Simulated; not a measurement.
# GaCN (singlet): PBE, BLYP, r2SCAN, B97M-V, PBE0, B3LYP, wB97M-V, B2PLYP over vertical spin and charge gaps, def2-QZVPP

Aim: run GaCN (singlet) with these functionals over vertical spin and charge gaps, and hold them against the top wave-function level at the same points.

Computed with an electronic-structure code, Gaussian basis. Level: def2-QZVPP, all electrons in the functionals, frozen cores in the correlation of double hybrids and RPA.

To be run: PBE, BLYP, r2SCAN, B97M-V, PBE0, B3LYP, wB97M-V, B2PLYP, at charge 0, singlet; charge 0, triplet; charge 1, doublet.

6 further runs of the same task are left out: 6 set aside as unsound or not needed.

### Step 1. What is computed

The geometry is a PBE0/def2-TZVP stationary point (not a proven minimum). No spin-orbit coupling is included. The filled d shell of Ga may be among the frozen orbitals whatever the setting's name suggests; the logs give the count.

3 atoms, charge 0, spin multiplicity 1.

Atoms are counted from 1 here; the program's logs count them from 0.

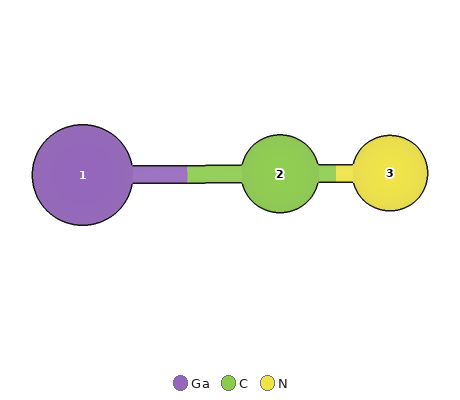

The structure; gallium purple, carbon green, nitrogen yellow; atoms are numbered from 1 in the order of the file.

No dispersion term is added; B97M-V, wB97M-V hold VV10 nonlocal correlation. B3LYP takes the VWN-RPA correlation.

The geometry shown and the zero of energy belong to the point charge 0, singlet. The yardstick, RCCSD(T), and other wave-function levels (R restricted, U unrestricted, valence and pair active spaces) come from earlier runs.

### Step 2. PBE, charge 0, singlet

File in.yaml:

```yaml
crystal:
  periodic: [false, false, false]
  atoms:
    - {symbol: Ga, position_ang: [0.000000, 0.000000, 1.771733]}
    - {symbol: C, position_ang: [0.000000, 0.000000, -0.307167]}
    - {symbol: N, position_ang: [0.000000, 0.000000, -1.464567]}
basis:
  gaussian: {orbitals: "def2-QZVPP.json"}
hamiltonian: {xc: {name: PBE}}
output: {orbitals: {seedname: orbitals}}
```

The run is started by

```
> dft run in.yaml --threads 1 --pin off --events-out ev --progress --plain --max-ram 2393MiB
```

What it wrote:

```text
Functional definition: PBE
  name "PBE"
  cite "Perdew, Burke & Ernzerhof, Phys. Rev. Lett. 77, 3865 (1996) doi:10.1103/PhysRevLett.77.3865"
  parent pbe
  parameter kappa = 0.804
  parameter beta = 0.06672455060314922
  exchange = pbe_x(kappa = kappa, mu = beta*pi^2/3)
  correlation = pbe_c(beta = beta)
847 factors; their error is unknown
mean field evaluation 1: about -54888.2359 eV, gradient 6.1e1 eV
mean field evaluation 2: about -54736.1759 eV, gradient 1.8e2 eV
mean field evaluation 4: about -54892.4693 eV, gradient 4.1e1 eV
mean field evaluation 8: about -54895.6816 eV, gradient 1.4e-1 eV
mean field evaluation 16: about -54895.6762 eV, gradient 6.7e-5 eV
mean field -54895.67616243 eV, -2017.3788893436 hartree, gradient 6.6e-5 eV, S^2 0.000000; 0 other end points of the search recorded, 0 dependent functions left out
reference -54895.67619815 eV, -2017.3788906562 hartree; 22, 22 occupied and 181, 181 virtual orbitals, 847 factors
Total energy: -54895.67619815 eV, -2017.3788906562 hartree
```

It took 3.5 s on 1 thread of Arm Neoverse V1, shared host.

### Step 3. PBE, charge 0, triplet

Edit in.yaml of step 2 so:

```diff
@@ -8,2 +8,3 @@
   gaussian: {orbitals: "def2-QZVPP.json"}
+magnetization: {spin_polarized: true, initial_magnetization: 2}
 hamiltonian: {xc: {name: PBE}}
```

Launched as before.

What it wrote:

```text
Functional definition: PBE
  name "PBE"
  cite "Perdew, Burke & Ernzerhof, Phys. Rev. Lett. 77, 3865 (1996) doi:10.1103/PhysRevLett.77.3865"
  parent pbe
  parameter kappa = 0.804
  parameter beta = 0.06672455060314922
  exchange = pbe_x(kappa = kappa, mu = beta*pi^2/3)
  correlation = pbe_c(beta = beta)
847 factors; their error is unknown
mean field evaluation 1: about -54872.0810 eV, gradient 6.1e1 eV
mean field evaluation 2: about -54553.8301 eV, gradient 1.6e2 eV
mean field evaluation 4: about -54865.5319 eV, gradient 6.7e1 eV
mean field evaluation 8: about -54892.8194 eV, gradient 7.0e-1 eV
mean field evaluation 16: about -54892.8161 eV, gradient 1.7e-3 eV
mean field evaluation 32: about -54892.8161 eV, gradient 7.4e-2 eV
mean field evaluation 64: about -54889.9689 eV, gradient 6.9e-1 eV
mean field -54892.81608290 eV, -2017.2737833593 hartree, gradient 1.7e-5 eV, S^2 2.002433; 8 other end points of the search recorded, 0 dependent functions left out
reference -54892.81612526 eV, -2017.2737849161 hartree; 23, 21 occupied and 180, 182 virtual orbitals, 847 factors
Total energy: -54892.81612526 eV, -2017.2737849161 hartree
```

Wall time 32 s (1 thread of Arm Neoverse V1, shared host); peak memory 0.45 GiB.

From the report: ⟨S²⟩ of the determinant 2.002 (pure triplet: 2.00).

From charge 0, singlet: +276.0 kJ/mol.

### Step 4. PBE, charge 1, doublet

Edit in.yaml of step 3 so:

```diff
@@ -8,3 +8,4 @@
   gaussian: {orbitals: "def2-QZVPP.json"}
-magnetization: {spin_polarized: true, initial_magnetization: 2}
+total_charge: 1
+magnetization: {spin_polarized: true, initial_magnetization: 1}
 hamiltonian: {xc: {name: PBE}}
```

Same command.

What it wrote:

```text
Functional definition: PBE
  name "PBE"
  cite "Perdew, Burke & Ernzerhof, Phys. Rev. Lett. 77, 3865 (1996) doi:10.1103/PhysRevLett.77.3865"
  parent pbe
  parameter kappa = 0.804
  parameter beta = 0.06672455060314922
  exchange = pbe_x(kappa = kappa, mu = beta*pi^2/3)
  correlation = pbe_c(beta = beta)
847 factors; their error is unknown
mean field evaluation 1: about -54836.8892 eV, gradient 8.6e1 eV
mean field evaluation 2: about -54351.0367 eV, gradient 2.1e2 eV
mean field evaluation 4: about -54870.7109 eV, gradient 5.9e1 eV
mean field evaluation 8: about -54885.8579 eV, gradient 4.2e-1 eV
mean field evaluation 16: about -54885.8532 eV, gradient 1.2e-3 eV
mean field evaluation 32: about -54882.0235 eV, gradient 1.5e1 eV
mean field evaluation 64: about -54885.3938 eV, gradient 9.0e0 eV
mean field -54885.85320981 eV, -2017.0179024930 hartree, gradient 6.4e-5 eV, S^2 0.753145; 6 other end points of the search recorded, 0 dependent functions left out
reference -54885.85324909 eV, -2017.0179039364 hartree; 22, 21 occupied and 181, 182 virtual orbitals, 847 factors
Total energy: -54885.85324909 eV, -2017.0179039364 hartree
```

It took 28 s on 1 thread of Arm Neoverse V1, shared host; peak memory 0.39 GiB.

From the report: ⟨S²⟩ of the determinant 0.753 (pure doublet: 0.75).

From charge 0, singlet: +947.8 kJ/mol.

### Step 5. BLYP, charge 0, singlet

Edit in.yaml of step 4 so:

```diff
@@ -8,5 +8,2 @@
   gaussian: {orbitals: "def2-QZVPP.json"}
-total_charge: 1
-magnetization: {spin_polarized: true, initial_magnetization: 1}
-hamiltonian: {xc: {name: PBE}}
-output: {orbitals: {seedname: orbitals}}
+hamiltonian: {xc: {name: BLYP}}
```

The command is unchanged.

What it wrote:

```text
Functional definition: BLYP
  name "BLYP"
  cite "Becke, Phys. Rev. A 38, 3098 (1988) doi:10.1103/PhysRevA.38.3098"
  cite "Lee, Yang & Parr, Phys. Rev. B 37, 785 (1988) doi:10.1103/PhysRevB.37.785"
  parameter beta = 0.0042
  parameter a = 0.04918
  parameter b = 0.132
  parameter c = 0.2533
  parameter d = 0.349
  exchange = b88_x(beta = beta)
  correlation = lyp_c(a = a, b = b, c = c, d = d)
847 factors; their error is unknown
mean field evaluation 1: about -54900.3377 eV, gradient 6.4e1 eV
mean field evaluation 2: about -54741.6256 eV, gradient 1.9e2 eV
mean field evaluation 4: about -54904.6445 eV, gradient 4.4e1 eV
mean field evaluation 8: about -54908.4157 eV, gradient 1.7e-1 eV
mean field evaluation 16: about -54908.4107 eV, gradient 9.8e-5 eV
mean field -54908.41072251 eV, -2017.8468757948 hartree, gradient 2.2e-5 eV, S^2 0.000000; 0 other end points of the search recorded, 0 dependent functions left out
reference -54908.41099543 eV, -2017.8468858243 hartree; 22, 22 occupied and 181, 181 virtual orbitals, 847 factors
Total energy: -54908.41099543 eV, -2017.8468858243 hartree
```

It took 4 s on 1 thread of Arm Neoverse V1, shared host.

### Step 6. BLYP, charge 0, triplet

Edit in.yaml of step 5 so:

```diff
@@ -8,2 +8,3 @@
   gaussian: {orbitals: "def2-QZVPP.json"}
+magnetization: {spin_polarized: true, initial_magnetization: 2}
 hamiltonian: {xc: {name: BLYP}}
```

The command is unchanged.

What it wrote, cut to the lines that bear on the results:

```text
Functional definition: BLYP
  name "BLYP"
  cite "Becke, Phys. Rev. A 38, 3098 (1988) doi:10.1103/PhysRevA.38.3098"
  cite "Lee, Yang & Parr, Phys. Rev. B 37, 785 (1988) doi:10.1103/PhysRevB.37.785"
[...]
847 factors; their error is unknown
[...]
mean field -54905.34799213 eV, -2017.7343225292 hartree, gradient 2.1e-5 eV, S^2 2.002066; 6 other end points of the search recorded, 0 dependent functions left out
reference -54905.34827323 eV, -2017.7343328595 hartree; 23, 21 occupied and 180, 182 virtual orbitals, 847 factors
Total energy: -54905.34827323 eV, -2017.7343328595 hartree
```

Wall time 33 s (1 thread of Arm Neoverse V1, shared host); peak memory 0.45 GiB.

From the report: ⟨S²⟩ of the determinant 2.002 (pure triplet: 2.00).

From charge 0, singlet: +295.5 kJ/mol.

### Step 7. BLYP, charge 1, doublet

Edit in.yaml of step 6 so:

```diff
@@ -8,3 +8,4 @@
   gaussian: {orbitals: "def2-QZVPP.json"}
-magnetization: {spin_polarized: true, initial_magnetization: 2}
+total_charge: 1
+magnetization: {spin_polarized: true, initial_magnetization: 1}
 hamiltonian: {xc: {name: BLYP}}
```

Launched as before.

What it wrote:

```text
Functional definition: BLYP
  name "BLYP"
  cite "Becke, Phys. Rev. A 38, 3098 (1988) doi:10.1103/PhysRevA.38.3098"
  cite "Lee, Yang & Parr, Phys. Rev. B 37, 785 (1988) doi:10.1103/PhysRevB.37.785"
  parameter beta = 0.0042
  parameter a = 0.04918
  parameter b = 0.132
  parameter c = 0.2533
  parameter d = 0.349
  exchange = b88_x(beta = beta)
  correlation = lyp_c(a = a, b = b, c = c, d = d)
847 factors; their error is unknown
mean field evaluation 1: about -54847.5876 eV, gradient 8.9e1 eV
mean field evaluation 2: about -54346.3245 eV, gradient 2.1e2 eV
mean field evaluation 4: about -54889.2737 eV, gradient 4.8e1 eV
mean field evaluation 8: about -54898.5908 eV, gradient 8.9e-1 eV
mean field evaluation 16: about -54898.5916 eV, gradient 3.0e-4 eV
mean field evaluation 32: about -54894.8818 eV, gradient 1.8e1 eV
mean field -54898.59159361 eV, -2017.4860294633 hartree, gradient 2.5e-5 eV, S^2 0.752587; 6 other end points of the search recorded, 0 dependent functions left out
reference -54898.59187892 eV, -2017.4860399482 hartree; 22, 21 occupied and 181, 182 virtual orbitals, 847 factors
Total energy: -54898.59187892 eV, -2017.4860399482 hartree
```

Run time: 30 s. Hardware: 1 thread of Arm Neoverse V1, shared host; peak memory 0.39 GiB.

From the report: ⟨S²⟩ of the determinant 0.753 (pure doublet: 0.75).

From charge 0, singlet: +947.4 kJ/mol.

### Step 8. r2SCAN, charge 0, singlet

Edit in.yaml of step 7 so:

```diff
@@ -8,4 +8,2 @@
   gaussian: {orbitals: "def2-QZVPP.json"}
-total_charge: 1
-magnetization: {spin_polarized: true, initial_magnetization: 1}
-hamiltonian: {xc: {name: BLYP}}
+hamiltonian: {xc: {name: r2SCAN}}
```

Launched as before.

What it wrote:

```text
Functional definition: r2SCAN
  name "r2SCAN"
  cite "Furness, Kaplan, Ning, Perdew & Sun, J. Phys. Chem. Lett. 11, 8208 (2020) doi:10.1021/acs.jpclett.0c02405"
  cite "Furness, Kaplan, Ning, Perdew & Sun, J. Phys. Chem. Lett. 11, 9248 (2020) doi:10.1021/acs.jpclett.0c03077"
  parent r2scan
  parameter k0 = 0.174
  parameter k1 = 0.065
  parameter a1 = 4.9479
  exchange = r2scan_x(k0 = k0, k1 = k1, a1 = a1)
  correlation = r2scan_c
847 factors; their error is unknown
mean field evaluation 1: about -54898.3746 eV, gradient 5.4e1 eV
mean field evaluation 2: about -54767.4320 eV, gradient 1.7e2 eV
mean field evaluation 4: about -54902.1191 eV, gradient 3.5e1 eV
mean field evaluation 8: about -54904.5462 eV, gradient 1.8e-1 eV
mean field evaluation 16: about -54904.5429 eV, gradient 4.0e-5 eV
mean field -54904.54294635 eV, -2017.7047376425 hartree, gradient 4.0e-5 eV, S^2 0.000000; 0 other end points of the search recorded, 0 dependent functions left out
reference -54904.54295763 eV, -2017.7047380570 hartree; 22, 22 occupied and 181, 181 virtual orbitals, 847 factors
Total energy: -54904.54295763 eV, -2017.7047380570 hartree
```

Run time: 8 s. Hardware: 1 thread of Arm Neoverse V1, shared host.

### Step 9. r2SCAN, charge 0, triplet

Edit in.yaml of step 8 so:

```diff
@@ -8,2 +8,3 @@
   gaussian: {orbitals: "def2-QZVPP.json"}
+magnetization: {spin_polarized: true, initial_magnetization: 2}
 hamiltonian: {xc: {name: r2SCAN}}
```

Same command.

What it wrote, cut to the lines that bear on the results:

```text
Functional definition: r2SCAN
  name "r2SCAN"
  cite "Furness, Kaplan, Ning, Perdew & Sun, J. Phys. Chem. Lett. 11, 8208 (2020) doi:10.1021/acs.jpclett.0c02405"
  cite "Furness, Kaplan, Ning, Perdew & Sun, J. Phys. Chem. Lett. 11, 9248 (2020) doi:10.1021/acs.jpclett.0c03077"
  parent r2scan
[...]
847 factors; their error is unknown
[...]
mean field -54901.84252443 eV, -2017.6054989672 hartree, gradient 5.9e-5 eV, S^2 2.005112; 1 other end points of the search recorded, 0 dependent functions left out
reference -54901.84254335 eV, -2017.6054996627 hartree; 23, 21 occupied and 180, 182 virtual orbitals, 847 factors
Total energy: -54901.84254335 eV, -2017.6054996627 hartree
```

Wall time 27 s (1 thread of Arm Neoverse V1, shared host); peak memory 0.41 GiB.

From the report: ⟨S²⟩ of the determinant 2.005 (pure triplet: 2.00).

From charge 0, singlet: +260.6 kJ/mol.

### Step 10. r2SCAN, charge 1, doublet

Edit in.yaml of step 9 so:

```diff
@@ -8,3 +8,4 @@
   gaussian: {orbitals: "def2-QZVPP.json"}
-magnetization: {spin_polarized: true, initial_magnetization: 2}
+total_charge: 1
+magnetization: {spin_polarized: true, initial_magnetization: 1}
 hamiltonian: {xc: {name: r2SCAN}}
```

Launched as before.

What it wrote, cut to the lines that bear on the results:

```text
Functional definition: r2SCAN
  name "r2SCAN"
  cite "Furness, Kaplan, Ning, Perdew & Sun, J. Phys. Chem. Lett. 11, 8208 (2020) doi:10.1021/acs.jpclett.0c02405"
  cite "Furness, Kaplan, Ning, Perdew & Sun, J. Phys. Chem. Lett. 11, 9248 (2020) doi:10.1021/acs.jpclett.0c03077"
  parent r2scan
[...]
847 factors; their error is unknown
[...]
mean field -54894.63454431 eV, -2017.3406105837 hartree, gradient 6.5e-5 eV, S^2 0.759378; 2 other end points of the search recorded, 0 dependent functions left out
reference -54894.63455823 eV, -2017.3406110954 hartree; 22, 21 occupied and 181, 182 virtual orbitals, 847 factors
Total energy: -54894.63455823 eV, -2017.3406110954 hartree
```

Run time: 40 s. Hardware: 1 thread of Arm Neoverse V1, shared host; peak memory 0.43 GiB.

From the report: ⟨S²⟩ of the determinant 0.759 (pure doublet: 0.75).

From charge 0, singlet: +956.0 kJ/mol.

### Step 11. B97M-V, charge 0, singlet

Edit in.yaml of step 10 so:

```diff
@@ -8,4 +8,2 @@
   gaussian: {orbitals: "def2-QZVPP.json"}
-total_charge: 1
-magnetization: {spin_polarized: true, initial_magnetization: 1}
-hamiltonian: {xc: {name: r2SCAN}}
+hamiltonian: {xc: {name: B97M-V}}
```

Same command.

What it wrote, cut to the lines that bear on the results:

```text
Functional definition: B97M-V
  name "B97M-V"
  cite "Mardirossian & Head-Gordon, J. Chem. Phys. 142, 074111 (2015) doi:10.1063/1.4907719"
  cite "Becke, J. Chem. Phys. 107, 8554 (1997) doi:10.1063/1.475007"
  cite "Vydrov & Van Voorhis, J. Chem. Phys. 133, 244103 (2010) doi:10.1063/1.3521275"
  # Of w^i u^j: cxij and so on, Table III.
[...]
  gx(w, u) = cx00 + cx01*u + cx02*u^2 + (cx10 + cx11*u)*w
  gss(w, u) = css00 + css02*u^2 + css10*w + (css32*w^3 + css42*w^4)*u^2
  gos(w, u) = cos00 + cos01*u + cos03*u^3 + cos10*w + cos32*w^3*u^2
[...]
      + integral(e_c_pw_mod_opposite_spin*gos(b97_w_opposite, b97_u_opposite)) + vv10(b, c)
847 factors; their error is unknown
[...]
mean field -54896.03851904 eV, -2017.3922057033 hartree, gradient 3.0e-5 eV, S^2 0.000000; 0 other end points of the search recorded, 0 dependent functions left out
reference -54896.03857064 eV, -2017.3922075995 hartree; 22, 22 occupied and 181, 181 virtual orbitals, 847 factors
Total energy: -54896.03857064 eV, -2017.3922075995 hartree
```

Run time: 12 s. Hardware: 1 thread of Arm Neoverse V1, shared host.

### Step 12. B97M-V, charge 0, triplet

Edit in.yaml of step 11 so:

```diff
@@ -8,2 +8,3 @@
   gaussian: {orbitals: "def2-QZVPP.json"}
+magnetization: {spin_polarized: true, initial_magnetization: 2}
 hamiltonian: {xc: {name: B97M-V}}
```

The command is unchanged.

What it wrote, cut to the lines that bear on the results:

```text
Functional definition: B97M-V
  name "B97M-V"
  cite "Mardirossian & Head-Gordon, J. Chem. Phys. 142, 074111 (2015) doi:10.1063/1.4907719"
  cite "Becke, J. Chem. Phys. 107, 8554 (1997) doi:10.1063/1.475007"
  cite "Vydrov & Van Voorhis, J. Chem. Phys. 133, 244103 (2010) doi:10.1063/1.3521275"
  # Of w^i u^j: cxij and so on, Table III.
[...]
  gx(w, u) = cx00 + cx01*u + cx02*u^2 + (cx10 + cx11*u)*w
  gss(w, u) = css00 + css02*u^2 + css10*w + (css32*w^3 + css42*w^4)*u^2
  gos(w, u) = cos00 + cos01*u + cos03*u^3 + cos10*w + cos32*w^3*u^2
[...]
      + integral(e_c_pw_mod_opposite_spin*gos(b97_w_opposite, b97_u_opposite)) + vv10(b, c)
847 factors; their error is unknown
[...]
mean field -54892.98854888 eV, -2017.2801213673 hartree, gradient 4.1e-5 eV, S^2 2.003157; 9 other end points of the search recorded, 0 dependent functions left out
reference -54892.98860787 eV, -2017.2801235351 hartree; 23, 21 occupied and 180, 182 virtual orbitals, 847 factors
Total energy: -54892.98860787 eV, -2017.2801235351 hartree
```

Run time: 2.6 min. Hardware: 1 thread of Arm Neoverse V1, shared host; peak memory 0.58 GiB.

From the report: ⟨S²⟩ of the determinant 2.003 (pure triplet: 2.00).

From charge 0, singlet: +294.3 kJ/mol.

### Step 13. B97M-V, charge 1, doublet

Edit in.yaml of step 12 so:

```diff
@@ -8,3 +8,4 @@
   gaussian: {orbitals: "def2-QZVPP.json"}
-magnetization: {spin_polarized: true, initial_magnetization: 2}
+total_charge: 1
+magnetization: {spin_polarized: true, initial_magnetization: 1}
 hamiltonian: {xc: {name: B97M-V}}
```

Same command.

What it wrote, cut to the lines that bear on the results:

```text
Functional definition: B97M-V
  name "B97M-V"
  cite "Mardirossian & Head-Gordon, J. Chem. Phys. 142, 074111 (2015) doi:10.1063/1.4907719"
  cite "Becke, J. Chem. Phys. 107, 8554 (1997) doi:10.1063/1.475007"
  cite "Vydrov & Van Voorhis, J. Chem. Phys. 133, 244103 (2010) doi:10.1063/1.3521275"
  # Of w^i u^j: cxij and so on, Table III.
[...]
  gx(w, u) = cx00 + cx01*u + cx02*u^2 + (cx10 + cx11*u)*w
  gss(w, u) = css00 + css02*u^2 + css10*w + (css32*w^3 + css42*w^4)*u^2
  gos(w, u) = cos00 + cos01*u + cos03*u^3 + cos10*w + cos32*w^3*u^2
[...]
      + integral(e_c_pw_mod_opposite_spin*gos(b97_w_opposite, b97_u_opposite)) + vv10(b, c)
847 factors; their error is unknown
[...]
mean field -54886.09651106 eV, -2017.0268436491 hartree, gradient 7.2e-5 eV, S^2 0.754168; 7 other end points of the search recorded, 0 dependent functions left out
reference -54886.09656917 eV, -2017.0268457845 hartree; 22, 21 occupied and 181, 182 virtual orbitals, 847 factors
Total energy: -54886.09656917 eV, -2017.0268457845 hartree
```

It took 94 s on 1 thread of Arm Neoverse V1, shared host; peak memory 0.5 GiB.

From the report: ⟨S²⟩ of the determinant 0.754 (pure doublet: 0.75).

From charge 0, singlet: +959.3 kJ/mol.

### Step 14. PBE0, charge 0, singlet

Edit in.yaml of step 13 so:

```diff
@@ -8,4 +8,3 @@
   gaussian: {orbitals: "def2-QZVPP.json"}
-total_charge: 1
-magnetization: {spin_polarized: true, initial_magnetization: 1}
-hamiltonian: {xc: {name: B97M-V}}
+hamiltonian: {xc: {name: PBE0}}
+output: {orbitals: {seedname: orbitals}}
```

The command is unchanged.

What it wrote:

```text
Functional definition: PBE0
  name "PBE0"
  cite "Adamo & Barone, J. Chem. Phys. 110, 6158 (1999) doi:10.1063/1.478522"
  cite "Perdew, Burke & Ernzerhof, Phys. Rev. Lett. 77, 3865 (1996) doi:10.1103/PhysRevLett.77.3865"
  parent pbe
  parameter a = 0.25
  parameter kappa = 0.804
  parameter beta = 0.06672455060314922
  exchange = (1 - a)*pbe_x(kappa = kappa, mu = beta*pi^2/3) + a*exact_x
  correlation = pbe_c(beta = beta)
914 factors; their error is unknown
mean field evaluation 1: about -54890.9478 eV, gradient 4.9e1 eV
mean field evaluation 2: about -54858.5687 eV, gradient 1.2e2 eV
mean field evaluation 4: about -54895.8270 eV, gradient 1.5e1 eV
mean field evaluation 8: about -54896.2885 eV, gradient 1.1e-2 eV
mean field evaluation 16: about -54896.4442 eV, gradient 5.3e-5 eV
mean field -54896.44419843 eV, -2017.4071141458 hartree, gradient 5.3e-5 eV, S^2 0.000000; 0 other end points of the search recorded, 0 dependent functions left out
reference -54896.44422555 eV, -2017.4071151427 hartree; 22, 22 occupied and 181, 181 virtual orbitals, 914 factors
Total energy: -54896.44422555 eV, -2017.4071151427 hartree
```

Wall time 5.5 s (1 thread of Arm Neoverse V1, shared host); peak memory 0.37 GiB.

### Step 15. PBE0, charge 0, triplet

Edit in.yaml of step 14 so:

```diff
@@ -8,2 +8,3 @@
   gaussian: {orbitals: "def2-QZVPP.json"}
+magnetization: {spin_polarized: true, initial_magnetization: 2}
 hamiltonian: {xc: {name: PBE0}}
```

The command is unchanged.

What it wrote:

```text
Functional definition: PBE0
  name "PBE0"
  cite "Adamo & Barone, J. Chem. Phys. 110, 6158 (1999) doi:10.1063/1.478522"
  cite "Perdew, Burke & Ernzerhof, Phys. Rev. Lett. 77, 3865 (1996) doi:10.1103/PhysRevLett.77.3865"
  parent pbe
  parameter a = 0.25
  parameter kappa = 0.804
  parameter beta = 0.06672455060314922
  exchange = (1 - a)*pbe_x(kappa = kappa, mu = beta*pi^2/3) + a*exact_x
  correlation = pbe_c(beta = beta)
914 factors; their error is unknown
mean field evaluation 1: about -54878.0571 eV, gradient 5.0e1 eV
mean field evaluation 2: about -54645.2261 eV, gradient 1.5e2 eV
mean field evaluation 4: about -54889.6172 eV, gradient 2.9e1 eV
mean field evaluation 8: about -54893.4510 eV, gradient 4.1e-1 eV
mean field evaluation 16: about -54893.6081 eV, gradient 2.1e-3 eV
mean field evaluation 32: about -54893.6081 eV, gradient 2.9e-5 eV
mean field -54893.60809585 eV, -2017.3028892984 hartree, gradient 2.9e-5 eV, S^2 2.003880; 1 other end points of the search recorded, 0 dependent functions left out
reference -54893.60812812 eV, -2017.3028904843 hartree; 23, 21 occupied and 180, 182 virtual orbitals, 914 factors
Total energy: -54893.60812812 eV, -2017.3028904843 hartree
```

Wall time 18 s (1 thread of Arm Neoverse V1, shared host); peak memory 0.46 GiB.

From the report: ⟨S²⟩ of the determinant 2.004 (pure triplet: 2.00).

From charge 0, singlet: +273.6 kJ/mol.

[end of part 1 of 2]
